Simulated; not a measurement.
Geometry relaxation of Ti3N3Cl (part 3 of 3)

Ti3N3Cl (slab, 7 atoms in the cell); DFT PBE, scalar-relativistic, plane waves, PAW, PAW set soft_1, no spin polarisation; cutoff 420 eV, 9×9×1 k-mesh, Gaussian smearing of 0.1 eV. The structure derives from an entry of the Crystallography Open Database. The input holds or restrains some coordinates.

Geometry of the input (Å; fractional positions):
```
3.0029  0.0000  0.0000
0.0000  3.0029  0.0000
0.0000  0.0000  19.7585
Ti 0.5000  0.5000  0.2024
N  0.0000  0.0000  0.2024
Ti 0.0000  0.0000  0.3072
N  0.5000  0.5000  0.3056
Ti 0.5000  0.5000  0.4077
N  0.0000  0.0000  0.4180
Cl 0.0000  0.0000  0.5060
```

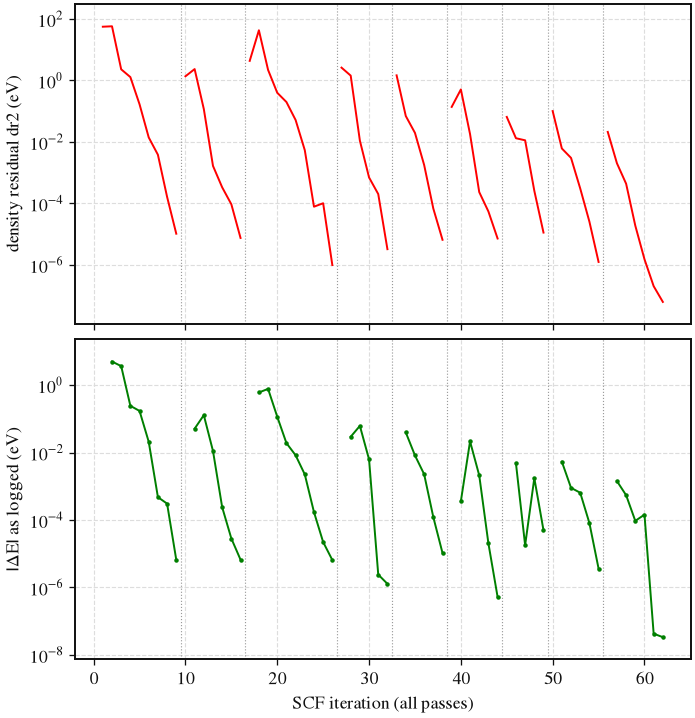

Convergence of the self-consistent field: density residual dr2 and size of the energy change against the SCF iteration. The dotted lines part the SCF passes of the relaxation: geometry steps, rejected trials and re-solves on a re-selected basis. The 9 passes take 5 to 10 iterations each, 62 in all.

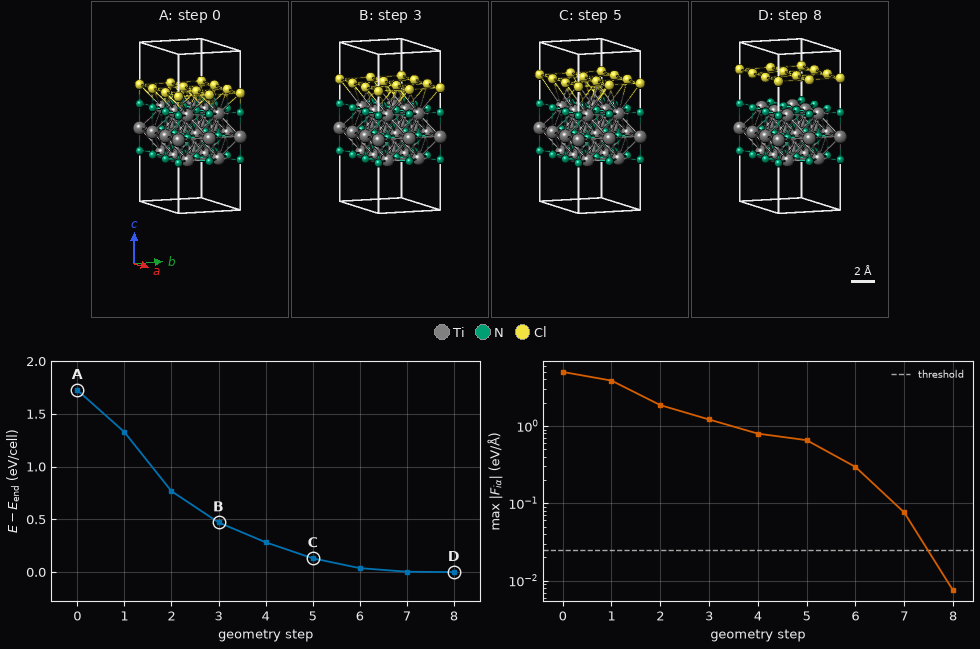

Frames of the restrained relaxation (ball-and-stick view of the 3 × 2 repeat of the cell, with the vacuum cut short, seen slightly off an axis) above the curves, on which the letters mark them (the first geometry is step 0 here and step 1 in the log).

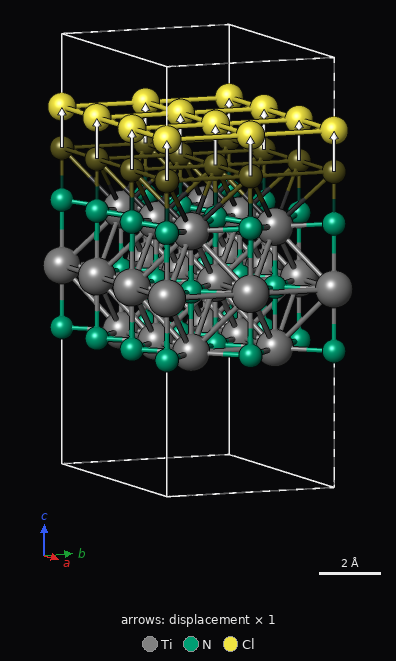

Start (faint) and end (solid) with the displacements as white arrows, at true length (ball-and-stick view of the 3 × 2 repeat of the cell, with the vacuum cut short, seen slightly off an axis). The atom that moves furthest is Cl7 (1.38 Å). Ti and N stay in place. The cell doesn't change. Among the contacts that change: N6–Cl7 1.740 → 3.116 Å, Ti5–Cl7 2.878 → 3.940 Å. Near contacts open: N6–Cl7 (1.74 → 3.12 Å), Ti5–Cl7 (2.88 → 3.94 Å). After 8 geometry steps the energy has fallen by 1.726 eV per cell of the calculation. The largest force component left free by the constraints goes from 5 to 0.0075 eV/Å. (Atoms are counted from 1 in the order of the input.)

```
SCF converged after 7 iterations
Free energy (F): -9738.976972 eV
Harris-Foulkes:  -9738.976972 eV  (|F-HF|=5.51e-8)
Internal energy: -9738.954501 eV  (E = F + TS)
E sigma→0 (E₀):  -9738.965737 eV
Entropy (-TS):   -0.022471 eV (-3.210 meV/atom)
Fermi energy:    3.279871 eV
Dipole field:    D = -0.270054 V/Å  (p = -0.265896 e·Å, saw-weighted, corrected)
Work function:   Φ+ = 7.6142 eV   Φ− = 2.2783 eV
Levels:          The Fermi level and band energies are counted from a zero that moves with the ramp; work functions are not
--- Per-component energies (eV) ---
  E_band       = -984.994009
  E_kinetic    = 1373.752074
  E_local      = -42785.184330  (includes V_loc(G=0)·N_el)
  E_nonlocal   = 315.425731
  E_hartree    = 20736.781890
  E_xc         = -634.372382
  E_vxc        = -779.157510  (∫ρ·V_xc dr)
  E_paw        = -4165.801978  (= ΣΔE_a)
  E_vpaw       = -578.804684  (= ΣTr[D̂ρ^β])
  E_aug_tail   = 0.002419  (compensation charges beyond the density's cutoff)
  E_efield     = 0.035903  (sawtooth field / dipole correction)
  E_vefield    = -4.612741  (∫n·V_field dr)
  E_ewald      = 15420.406172
  E_smearing   = -0.022471  (= −TS)
  E_closure    = 0.000000  (closes the sum)
  Σ components = -9738.976972   (vs F -9738.976972, Δ=0.00e0)
--- Forces (eV/Å), atoms counted from 1 ---
  atom   1  Ti    -0.00000000     0.00000000     1.83287958
  atom   2  N     -0.00000000     0.00000000    -1.79428099
  atom   3  Ti     0.00000000     0.00000000    -0.01858557
  atom   4  N     -0.00000000     0.00000000    -0.07845636
  atom   5  Ti    -0.00000000     0.00000000     1.29656287
  atom   6  N      0.00000000     0.00000000    -1.24563939
  atom   7  Cl     0.00000000     0.00000000     0.00747694
  max |Σ_I F_I| component: 4.29e-5 eV/Å
--- Band table (eV; the first three rows and the last of 15) ---
  k-point 0: bands = ["-54.6696", "-54.5412", "-54.2925", "-31.1544", "-30.9818", "-30.7618", "-30.7618", "-30.6445", "-30.6445", "-30.4982", "-30.4683", "-30.4683", "-13.4794", "-12.2557", "-11.8293", "-11.0001", "-2.6438", "-1.4609", "-0.4009", "-0.2725", "-0.2725", "0.4762", "0.8026", "0.8026", "1.4482", "1.4482", "1.4492", "1.5406", "2.5585", "3.3109", "3.3151", "3.3151", "3.5146", "3.5146", "3.9855", "4.4607"]
  k-point 1: bands = ["-54.6655", "-54.5367", "-54.2901", "-31.1499", "-30.9897", "-30.8005", "-30.7545", "-30.6971", "-30.6370", "-30.5041", "-30.4773", "-30.4675", "-13.3346", "-12.1339", "-11.7037", "-10.9181", "-2.6793", "-1.6827", "-0.9524", "-0.6324", "-0.4643", "-0.0547", "0.3151", "0.3804", "0.8881", "1.4749", "1.5333", "2.2838", "2.9025", "3.0285", "3.3193", "3.3241", "3.5472", "3.5575", "4.4030", "4.8512"]
  k-point 2: bands = ["-54.6550", "-54.5252", "-54.2839", "-31.1471", "-31.0150", "-30.8958", "-30.7979", "-30.7361", "-30.6169", "-30.5786", "-30.4663", "-30.4583", "-12.9432", "-11.8141", "-11.3660", "-10.6983", "-2.8547", "-2.6596", "-1.3578", "-1.3529", "-1.2618", "-0.8185", "-0.5569", "-0.4916", "-0.0219", "1.5775", "1.6966", "2.6232", "3.2076", "3.4548", "3.5053", "3.6823", "3.7560", "4.0624", "4.6141", "4.9547"]
  k-point 14: bands = ["-54.6059", "-54.4740", "-54.2416", "-31.0705", "-31.0412", "-31.0304", "-30.9235", "-30.9115", "-30.8725", "-30.6802", "-30.6788", "-30.5212", "-12.5214", "-11.6674", "-11.0715", "-9.5397", "-2.7267", "-2.5658", "-1.9172", "-1.3189", "-1.2822", "-0.7068", "-0.4035", "-0.3434", "0.5686", "0.6437", "0.6864", "1.3804", "1.7917", "2.7477", "3.8264", "3.8396", "4.6573", "5.5739", "5.6485", "5.6635"]
--- Relaxed structure (9 steps of the walk, 9 accepted, 0 SCFs on fresh bases) ---
  F+E_penalty+E_count = -9738.97697219 eV   max|allowed force component| = 7.477e-3 eV/Å
  atoms:
    - { symbol: Ti, position: [0.5, 0.5, 0.2024445744] }
    - { symbol: N, position: [0.0, 0.0, 0.2024445744] }
    - { symbol: Ti, position: [0.0, 0.0, 0.3072496199] }
    - { symbol: N, position: [0.5, 0.5, 0.3055678841] }
    - { symbol: Ti, position: [0.5, 0.5, 0.407677639] }
    - { symbol: N, position: [0.0, 0.0, 0.41797184849999997] }
    - { symbol: Cl, position: [0.0, 0.0, 0.5756562408932443] }
```

Trajectory as extended XYZ (Å, eV, eV/Å), 9 frames, from step=1 to step=9
```
7
Lattice="3.0029 0.0000 0.0000 0.0000 3.0029 0.0000 0.0000 0.0000 19.7585" Properties=species:S:1:pos:R:3:forces:R:3 step=1 energy=-9737.25081
Ti    1.5014    1.5014    4.0000    0.0000   0.0000   1.3907
N     0.0000    0.0000    4.0000    0.0000   0.0000  -0.9920
Ti    0.0000    0.0000    6.0708    0.0000   0.0000  -1.3566
N     1.5014    1.5014    6.0376    0.0000   0.0000  -0.2524
Ti    1.5014    1.5014    8.0551    0.0000   0.0000  -1.3106
N     0.0000    0.0000    8.2585    0.0000   0.0000  -2.4850
Cl    0.0000    0.0000    9.9985    0.0000   0.0000   5.0059
7
Lattice="3.0029 0.0000 0.0000 0.0000 3.0029 0.0000 0.0000 0.0000 19.7585" Properties=species:S:1:pos:R:3:forces:R:3 step=2 energy=-9737.64827
Ti    1.5014    1.5014    4.0000    0.0000   0.0000   1.3696
N     0.0000    0.0000    4.0000    0.0000   0.0000  -1.0016
Ti    0.0000    0.0000    6.0708    0.0000   0.0000  -1.2685
N     1.5014    1.5014    6.0376    0.0000   0.0000  -0.3115
Ti    1.5014    1.5014    8.0551    0.0000   0.0000  -0.5669
N     0.0000    0.0000    8.2585    0.0000   0.0000  -2.0898
Cl    0.0000    0.0000   10.0884    0.0000   0.0000   3.8668
7
Lattice="3.0029 0.0000 0.0000 0.0000 3.0029 0.0000 0.0000 0.0000 19.7585" Properties=species:S:1:pos:R:3:forces:R:3 step=3 energy=-9738.20912
Ti    1.5014    1.5014    4.0000    0.0000   0.0000   1.4085
N     0.0000    0.0000    4.0000    0.0000   0.0000  -1.1225
Ti    0.0000    0.0000    6.0708    0.0000   0.0000  -0.9342
N     1.5014    1.5014    6.0376    0.0000   0.0000  -0.3916
Ti    1.5014    1.5014    8.0551    0.0000   0.0000   0.8643
N     0.0000    0.0000    8.2585    0.0000   0.0000  -1.6869
Cl    0.0000    0.0000   10.2884    0.0000   0.0000   1.8627
7
Lattice="3.0029 0.0000 0.0000 0.0000 3.0029 0.0000 0.0000 0.0000 19.7585" Properties=species:S:1:pos:R:3:forces:R:3 step=4 energy=-9738.50580
Ti    1.5014    1.5014    4.0000    0.0000   0.0000   1.6101
N     0.0000    0.0000    4.0000    0.0000   0.0000  -1.4006
Ti    0.0000    0.0000    6.0708    0.0000   0.0000  -0.5702
N     1.5014    1.5014    6.0376    0.0000   0.0000  -0.3632
Ti    1.5014    1.5014    8.0551    0.0000   0.0000   1.3669
N     0.0000    0.0000    8.2585    0.0000   0.0000  -1.8572
Cl    0.0000    0.0000   10.4884    0.0000   0.0000   1.2134
7
Lattice="3.0029 0.0000 0.0000 0.0000 3.0029 0.0000 0.0000 0.0000 19.7585" Properties=species:S:1:pos:R:3:forces:R:3 step=5 energy=-9738.69371
Ti    1.5014    1.5014    4.0000    0.0000   0.0000   1.7316
N     0.0000    0.0000    4.0000    0.0000   0.0000  -1.6044
Ti    0.0000    0.0000    6.0708    0.0000   0.0000  -0.3249
N     1.5014    1.5014    6.0376    0.0000   0.0000  -0.2706
Ti    1.5014    1.5014    8.0551    0.0000   0.0000   1.5426
N     0.0000    0.0000    8.2585    0.0000   0.0000  -1.8720
Cl    0.0000    0.0000   10.6884    0.0000   0.0000   0.7966
7
Lattice="3.0029 0.0000 0.0000 0.0000 3.0029 0.0000 0.0000 0.0000 19.7585" Properties=species:S:1:pos:R:3:forces:R:3 step=6 energy=-9738.84597
Ti    1.5014    1.5014    4.0000    0.0000   0.0000   1.7756
N     0.0000    0.0000    4.0000    0.0000   0.0000  -1.7298
Ti    0.0000    0.0000    6.0708    0.0000   0.0000  -0.1660
N     1.5014    1.5014    6.0376    0.0000   0.0000  -0.1829
Ti    1.5014    1.5014    8.0551    0.0000   0.0000   1.5692
N     0.0000    0.0000    8.2585    0.0000   0.0000  -1.9214
Cl    0.0000    0.0000   10.8884    0.0000   0.0000   0.6554
7
Lattice="3.0029 0.0000 0.0000 0.0000 3.0029 0.0000 0.0000 0.0000 19.7585" Properties=species:S:1:pos:R:3:forces:R:3 step=7 energy=-9738.93918
Ti    1.5014    1.5014    4.0000    0.0000   0.0000   1.8162
N     0.0000    0.0000    4.0000    0.0000   0.0000  -1.7794
Ti    0.0000    0.0000    6.0708    0.0000   0.0000  -0.0781
N     1.5014    1.5014    6.0376    0.0000   0.0000  -0.1254
Ti    1.5014    1.5014    8.0551    0.0000   0.0000   1.4709
N     0.0000    0.0000    8.2585    0.0000   0.0000  -1.5999
Cl    0.0000    0.0000   11.0884    0.0000   0.0000   0.2955
7
Lattice="3.0029 0.0000 0.0000 0.0000 3.0029 0.0000 0.0000 0.0000 19.7585" Properties=species:S:1:pos:R:3:forces:R:3 step=8 energy=-9738.97327
Ti    1.5014    1.5014    4.0000    0.0000   0.0000   1.8293
N     0.0000    0.0000    4.0000    0.0000   0.0000  -1.7925
Ti    0.0000    0.0000    6.0708    0.0000   0.0000  -0.0325
N     1.5014    1.5014    6.0376    0.0000   0.0000  -0.0908
Ti    1.5014    1.5014    8.0551    0.0000   0.0000   1.3550
N     0.0000    0.0000    8.2585    0.0000   0.0000  -1.3446
Cl    0.0000    0.0000   11.2818    0.0000   0.0000   0.0761
7
Lattice="3.0029 0.0000 0.0000 0.0000 3.0029 0.0000 0.0000 0.0000 19.7585" Properties=species:S:1:pos:R:3:forces:R:3 step=9 energy=-9738.97697
Ti    1.5014    1.5014    4.0000    0.0000   0.0000   1.8329
N     0.0000    0.0000    4.0000    0.0000   0.0000  -1.7943
Ti    0.0000    0.0000    6.0708    0.0000   0.0000  -0.0186
N     1.5014    1.5014    6.0376    0.0000   0.0000  -0.0785
Ti    1.5014    1.5014    8.0551    0.0000   0.0000   1.2966
N     0.0000    0.0000    8.2585    0.0000   0.0000  -1.2456
Cl    0.0000    0.0000   11.3741    0.0000   0.0000   0.0075
```

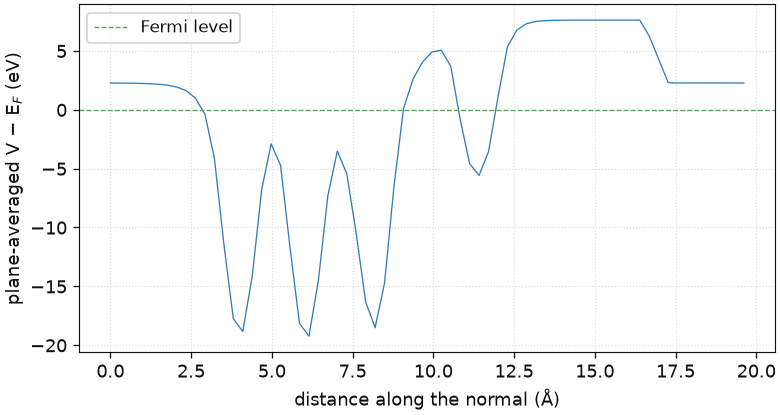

Plane average of the electrostatic potential energy of an electron across the cell, from the Fermi level. The vacuum level lies 7.61 eV above the Fermi level on the upper side and 2.28 eV on the lower.

Key numbers

```csv
quantity,value
outcome,converged under the restraints of the input
electrons treated,58
free energy,−9738.9770 eV
"work function, top face",7.61 eV
"work function, bottom face",2.28 eV
Fermi energy,3.280 eV
gap on the k-point mesh,none (metallic)
final volume,178.17 Å³
work function (upper face),7.61 eV
"largest force (length of the vector) at the end, held atoms and coordinates included",1.833 eV/Å
wall time,45 s (CPU time 89 s)
peak memory,0.44 GiB
```

Hardware: 2 threads of Arm Neoverse V2. The host was shared with other jobs. The program was a development build.
